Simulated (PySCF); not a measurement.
**I2 (iodine) at 6 levels**

Aim: a comparison of 6 runs (HF/STO-3G, CAM-B3LYP/def2-TZVPP, M06-2X/def2-TZVPP, M06-L/def2-TZVPP, r2SCAN/def2-TZVPP, SCS-MP2/def2-TZVPP) of I2 (iodine). Input form: a Python script.

The results are computed with PySCF 2.14.0.

3 further runs of the same task are left out: 3 set aside as unsound or not needed. Runs told in other sessions of the task aren't counted.

**What is known from experiment.**

Time-resolved x-ray scattering from vapour at about 373 K and 50 Torr, pumped at 520 nm, gives an I–I separation of $2.3 \pm 0.4$ Å at the start of dissociation, against a known value quoted as 2.666 Å [1]. For the excited B state the same experiment gives an equilibrium separation of $3.7 \pm 0.1$ Å, in line with the range of about 3.6–3.8 Å expected for the vibrational levels involved [1]. This is not the potential minimum, which lies near 3.0 Å. The B-state beat appears at an angular frequency of $11.6 \pm 1.1$ rad/ps [1], or roughly 60 cm$^{-1}$, about half the harmonic wavenumber of that state.

Emission bands from a discharge have a mean spacing of 210 cm$^{-1}$, matching an earlier ground-state vibrational interval [2]. This is an anharmonic spacing, not the harmonic wavenumber; anharmonicity puts even the fundamental about 1 cm$^{-1}$ below the harmonic value.

Two B–X lines, measured against a frequency comb and corrected for pressure and power shifts, have $a_1$ hyperfine components at $576\,280\,542\,700.5$ kHz for P(34) 39-0 and $576\,292\,529\,065.3$ kHz for R(36) 39-0, each known to about 5 kHz [4]. Because they end on $v'=39$, they lie roughly 0.4 eV above the energy between the two potential minima.

Hyperfine fits give the iodine quadrupole coupling as a difference, $\Delta eQq$, B state minus X state:

- R(37) 16-1: $1935.034 \pm 0.002$ MHz [3]
- P(33) 16-1: $1935.059 \pm 0.003$ MHz [3]
- R(101) 17-1: $1933.277 \pm 0.002$ MHz [3]
- P(131) 18-1: $1931.596 \pm 0.003$ MHz [3]
- P(34) 39-0: $1898.753 \pm 0.003$ MHz [4]
- R(36) 39-0: $1898.719 \pm 0.004$ MHz [4]

These belong to different rovibrational levels, so their spread is not experimental scatter. The corresponding difference in the scalar spin–spin constant is $-9.1 \pm 0.2$ kHz for P(34) 39-0 [4].

Sources

[1] "Characterizing dissociative motion in time-resolved x-ray scattering from gas-phase diatomic molecules" (2019, arXiv:1902.01972)
[2] "Description and Analysis of the First Spectrum of Iodine" (1959, doi:10.6028/Jres.063A.001)
[3] "Absolute frequency measurements and hyperfine structures of the molecular iodine transitions at 578 nm" (2016, arXiv:1603.07416)
[4] "Measurement of transition frequencies and hyperfine constants of molecular iodine at 520.2 nm" (2024, arXiv:2409.16522)

The runs below aren't set against these values.

## Step 1: The structure to begin with

The species is I2 (2 atoms), meant as a singlet with charge 0. As SMILES, `II`. The I1–I2 distance was set to 3.465 Å, away from the relaxed value.

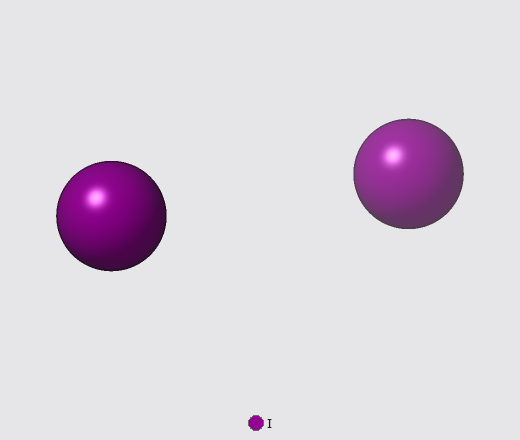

The structure, seen from a chosen angle (iodine purple).

## Step 2: The energy at HF/STO-3G (run 1)

File job.py:

```python
from pyscf import gto, scf

mol = gto.M(
    atom='''
I    0.000000   0.000000  -0.799490
I    0.000000   0.000000   2.665010
''',
    basis='sto-3g',
    verbose=3,
    max_memory=1860,
)

mf = scf.RHF(mol)
mf.conv_tol = 1e-10
mf.kernel()
if not mf.converged:
    mf = mf.newton().run(mf.mo_coeff, mf.mo_occ)

e_final = mf.e_tot
print('E = %.10f Eh' % e_final)
```

Launch:

```sh
$ OMP_NUM_THREADS=1 python job.py
```

Output:

```text
converged SCF energy = -13701.316490964
E = -13701.3164909640 Eh
```

It took 0.85 s on 1 thread of Arm Neoverse V2, shared host; peak memory 0.13 GiB.

## Step 3: A single-point energy at CAM-B3LYP/def2-TZVPP (core potential) (run 2)

File run.py:

```python
from pyscf import gto, dft

molecule = gto.M(
    atom='I 0.000000 0.000000 -0.799490; I 0.000000 0.000000 2.665010',
    ecp={'I': 'def2-svp'},
    charge=0,
    max_memory=1860,
    verbose=3,
    basis='def2-tzvpp',
)

mf = dft.RKS(molecule)
mf.xc = 'cam-b3lyp'
mf.conv_tol = 1e-10
mf.grids.level = 5
mf.kernel()
if not mf.converged:
    mf = mf.newton().run(mf.mo_coeff, mf.mo_occ)

e_tot = mf.e_tot
print('E(%s) = %.9f' % ('CAM-B3LYP', e_tot))
```

Launch:

```sh
$ OMP_NUM_THREADS=1 python run.py
```

Output:

```text
converged SCF energy = -595.384030704019
E(CAM-B3LYP) = -595.384030704
```

Run time: 20 s. Hardware: 1 thread of Arm Neoverse V2, shared host; peak memory 0.48 GiB.

Runs 3 to 4 aren't shown in full; the table further down has their settings and results.

## Step 4: A single-point energy at r2SCAN/def2-TZVPP (core potential) (run 5)

File run.py:

```python
from pyscf import gto, dft

mol = gto.Mole()
mol.atom = 'I 0.000000 0.000000 -0.799490; I 0.000000 0.000000 2.665010'
mol.ecp = 'def2-svp'
mol.max_memory = 1860
mol.verbose = 4
mol.charge = 0
mol.basis = 'def2-tzvpp'
mol.build()

calc0 = dft.RKS(mol, xc='r2scan')
calc0.grids.level = 5
calc0.conv_tol = 1e-10
calc0.kernel()
if not calc0.converged:
    calc0 = calc0.newton().run(calc0.mo_coeff, calc0.mo_occ)

etot = calc0.e_tot
print('Final energy', etot)
```

Launch:

```sh
$ OMP_NUM_THREADS=1 python run.py
```

Output:

```text
PySCF version 2.14.0

[INPUT] num. atoms = 2
[INPUT] num. electrons = 50
[INPUT] charge = 0
[INPUT] spin (= nelec alpha-beta = 2S) = 0
[INPUT] symmetry False subgroup None
[INPUT] Mole.unit = angstrom
[INPUT] Symbol           X                Y                Z      unit          X                Y                Z       unit  Magmom
[INPUT]  1 I      0.000000000000   0.000000000000  -0.799490000000 AA    0.000000000000   0.000000000000  -1.510817139329 Bohr   0.0
[INPUT]  2 I      0.000000000000   0.000000000000   2.665010000000 AA    0.000000000000   0.000000000000   5.036139019227 Bohr   0.0

nuclear repulsion = 95.4642103694617
number of shells = 32
number of NR pGTOs = 190
number of NR cGTOs = 100
basis = def2-tzvpp
ecp = def2-svp

[... 56 lines left out ...]
converged SCF energy = -595.613722611956
Final energy -595.6137226119561
```

Wall time 16 s (1 thread of Arm Neoverse V2, shared host); peak memory 0.55 GiB.

## Step 5: The energy at SCS-MP2/def2-TZVPP (core potential) (run 6)

File calc.py:

```python
from pyscf import gto, scf, mp

molecule = gto.Mole()
molecule.atom = '''
I      0.000000     0.000000    -1.510817
I      0.000000     0.000000     5.036139
'''
molecule.max_memory = 1860
molecule.verbose = 4
molecule.unit = 'bohr'
molecule.spin = 0
molecule.basis = 'def2-tzvpp'
molecule.ecp = 'def2-svp'
molecule.build()

mf = scf.RHF(molecule)
mf.conv_tol = 1e-10
mf.kernel()
if not mf.converged:
    mf = mf.newton().run(mf.mo_coeff, mf.mo_occ)

pt = mp.MP2(mf, frozen=8).run()
e_final = mf.e_tot + 1.2 * pt.e_corr_os + pt.e_corr_ss / 3
print('E(%s) = %.9f' % ('SCS-MP2', e_final))
```

Launch:

```sh
$ OMP_NUM_THREADS=1 python calc.py
```

Output:

```text
PySCF version 2.14.0

[INPUT] num. atoms = 2
[INPUT] num. electrons = 50
[INPUT] charge = 0
[INPUT] spin (= nelec alpha-beta = 2S) = 0
[INPUT] symmetry False subgroup None
[INPUT] Mole.unit = bohr
[INPUT] Symbol           X                Y                Z      unit          X                Y                Z       unit  Magmom
[INPUT]  1 I      0.000000000000   0.000000000000  -0.799489926271 AA    0.000000000000   0.000000000000  -1.510817000000 Bohr   0.0
[INPUT]  2 I      0.000000000000   0.000000000000   2.665009989825 AA    0.000000000000   0.000000000000   5.036139000000 Bohr   0.0

nuclear repulsion = 95.4642126814354
number of shells = 32
number of NR pGTOs = 190
number of NR cGTOs = 100
basis = def2-tzvpp
ecp = def2-svp

[... 39 lines left out ...]
converged SCF energy = -593.276638790385
[... 1 line left out ...]
******** <class 'pyscf.mp.mp2.RMP2'> ********
nocc = 17, nmo = 92
frozen orbitals 8
E(RMP2) = -594.268259087509  E_corr = -0.9916202971244
E(SCS-RMP2) = -594.155197498595  E_corr = -0.878558708210225
E_corr(same-spin) = -0.35929113269891
E_corr(oppo-spin) = -0.63232916442549
E(SCS-MP2) = -594.155197499
```

Wall time 3 s (1 thread of Arm Neoverse V2, shared host); peak memory 0.27 GiB.

## Step 6: All runs side by side

| run | level | core potential | integration grid | energy (Eh) | dipole moment (D) of the reference | HOMO energy (eV) | LUMO energy (eV) | wall time |
| --- | --- | --- | --- | --- | --- | --- | --- | --- |
| 1 | HF/STO-3G | – | – | -13701.316491 | 0.00 | -7.82 | -0.33 | 0.85 s |
| 2 | CAM-B3LYP/def2-TZVPP (core potential) | def2-svp | 5 | -595.384031 | 0.00 | -9.22 | -5.06 | 20 s |
| 3 | M06-2X/def2-TZVPP (core potential) | def2-svp | 5 | -595.216987 | 0.00 | -9.14 | -5.22 | 17 s |
| 4 | M06-L/def2-TZVPP (core potential) | def2-svp | 5 | -595.731099 | 0.00 | -6.74 | -6.30 | 17 s |
| 5 | r2SCAN/def2-TZVPP (core potential) | def2-svp | 5 | -595.613723 | 0.00 | -7.10 | -6.69 | 16 s |
| 6 | SCS-MP2/def2-TZVPP (core potential) | def2-svp | – | -594.155197 | 0.00 | -10.57 | -3.22 | 3 s |

## Step 7: Summary of results

| quantity | value |
| --- | --- |
| run 6: total energy | -594.15520 Eh |
| run 6: dipole moment (Hartree–Fock density) | 0.00 D |
| run 6: HOMO energy (Hartree–Fock orbitals) | -10.57 eV |
| run 6: LUMO energy (Hartree–Fock orbitals) | -3.22 eV |
| run 6: HOMO–LUMO gap (Hartree–Fock orbitals) | 7.35 eV |
| run 6: correlation energy (8 core orbitals frozen) | -878.6 mEh |

What this shows: Over runs 1, 2, 3, 4, 5 the HOMO–LUMO gap runs from 0.41 eV (r2SCAN/def2-TZVPP) to 7.49 eV (HF/STO-3G). The two ends differ in method and basis and core potential. Totals of different functionals can't be ranked against each other. Some runs of one species differ in core potentials or relativity; totals across that change don't compare. In run 1 the basis is minimal, so the values are rough. In run 1 relativity is left out where basis or elements ask for it. All runs together took 74 s, the longest 20 s.
